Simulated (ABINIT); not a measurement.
TiFeH4

```xyz
24
Lattice="5.3864 0.0000 0.0000 0.0000 0.0000 -5.3864 0.0000 5.3864 0.0000" Properties=species:S:1:pos:R:3 pbc="T T T"
Ti    2.6932    0.0000   -2.6932
Ti    0.0000    2.6932   -2.6932
Ti    0.0000    0.0000    0.0000
Ti    2.6932    2.6932    0.0000
Fe    4.0398    1.3466   -4.0398
Fe    1.3466    4.0398   -4.0398
Fe    1.3466    1.3466   -1.3466
Fe    4.0398    4.0398   -1.3466
H     2.0383    0.6549   -4.7315
H     4.7315    3.3481   -4.7315
H     4.7315    0.6549   -2.0383
H     2.0383    3.3481   -2.0383
H     2.0383    2.0383   -3.3481
H     4.7315    4.7315   -3.3481
H     4.7315    2.0383   -0.6549
H     2.0383    4.7315   -0.6549
H     0.6549    2.0383   -4.7315
H     3.3481    4.7315   -4.7315
H     3.3481    2.0383   -2.0383
H     0.6549    4.7315   -2.0383
H     0.6549    0.6549   -3.3481
H     3.3481    3.3481   -3.3481
H     3.3481    0.6549   -0.6549
H     0.6549    3.3481   -0.6549
```

Space group F-43m; a structure from a database of computed crystals, not necessarily the ambient phase; a generated structure, not necessarily the stable one; spin-polarised.

The calculation used ABINIT, Kohn-Sham DFT of a periodic cell, PBE, JTH PAW PBE v2.0.

In a PAW calculation such maps are meaningful between the atoms, not at the nuclei.

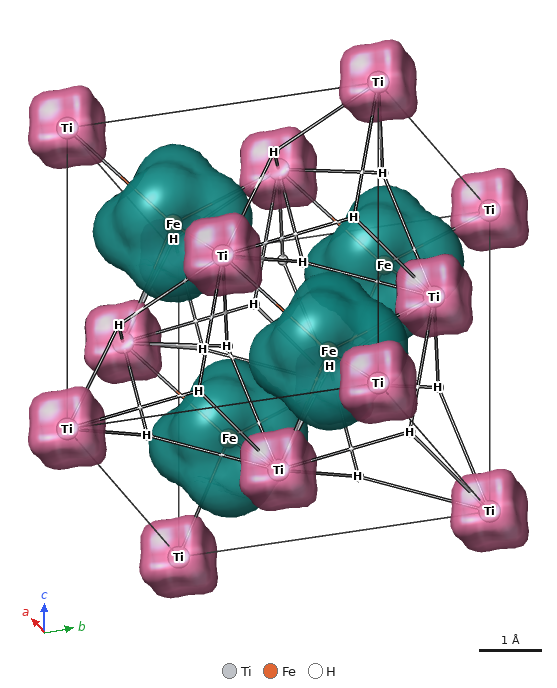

Figure 1. Isosurfaces of the spin density (up minus down) at +0.015 (teal) and −0.015 e/Å³ (pink), seen at an oblique angle. Sticks mark near contacts.

> Where is the spin, and how is it ordered?

The spin density sits on Fe: +0.9 μB (×4) in one cell of 24 atoms, with smaller moments on Ti (up to −0.05 μB): parallel moments, as they must be, since the calculation's own cell holds one magnetic site. The cell of the calculation (6 atoms) carries 1.0 μB of net spin moment.

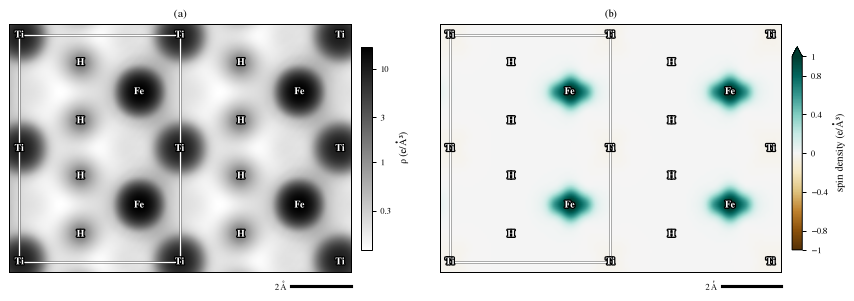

Figure 2. (a) valence electron density; (b) spin density (up minus down) on the (110) plane of the conventional cell.

> What do the fields say about this system?

- The plane passes through Ti, Fe and H nuclei.
- Ti–H (2.24 Å): the density is about 0.24 e/Å³ at the midpoint.
- Ti–Fe (2.33 Å): ρ at the midpoint is about 0.49 e/Å³.
- Between the atoms the lowest density in this plane is 0.11 e/Å³.

The ABINIT run behind this (6 atoms in its input) took 4.8 min (wall time) on one thread of Arm Neoverse V1. Command: `abinit run.abi > log 2>&1`. The host was shared with other jobs, which can slow a run.
